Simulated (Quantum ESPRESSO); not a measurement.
# Neighbours in In₂Pt, shell by shell

Damiaoite (In₂Pt), cubic, space group Fm3̄m (No. 225), a = 6.376 Å. The picture shows the structure after relaxing cell and atoms with PBEsol in Quantum ESPRESSO.

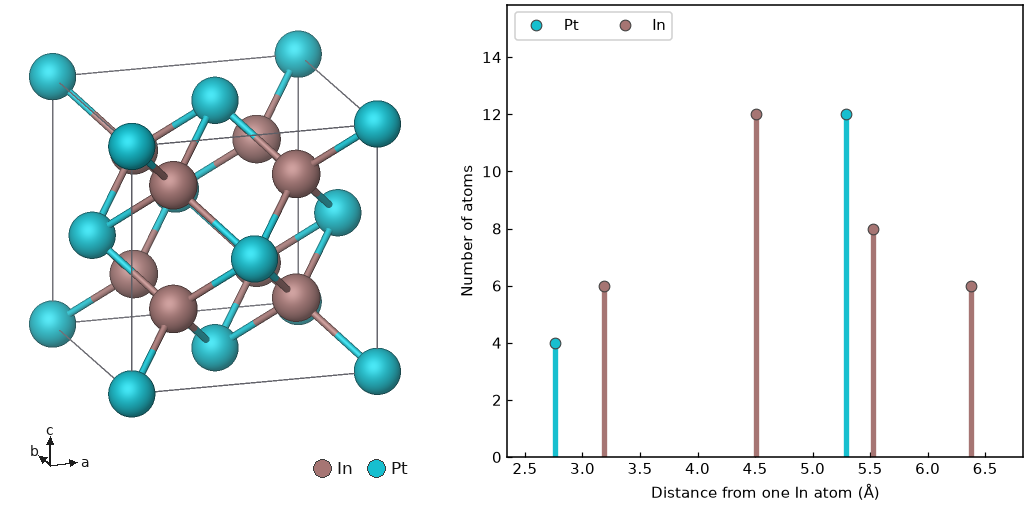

Counting outward from one In, the atoms come in shells: 4 Pt at 2.76 Å, 6 In at 3.19 Å, 12 In at 4.51 Å and 12 Pt at 5.29 Å. These are the distances at which a pair distribution function of the crystal peaks. The nearest other In atoms lie 3.19 Å away, 1.15 times as far as the first shell.

```
distance (Å)  element  atoms
       2.761       Pt      4
       3.188       In      6
       4.509       In     12
       5.287       Pt     12
       5.522       In      8
       6.376       In      6
```

Cost of the run (Quantum ESPRESSO's pw.x, cell relaxation, PBEsol, In2Pt, 3 atoms, k-mesh 10×10×10, cutoff 1142.9 eV): 2.2 min of wall time on 4 MPI ranks of Arm Neoverse V2, shared host.

[This study's Quantum ESPRESSO runs used version 7.5.]
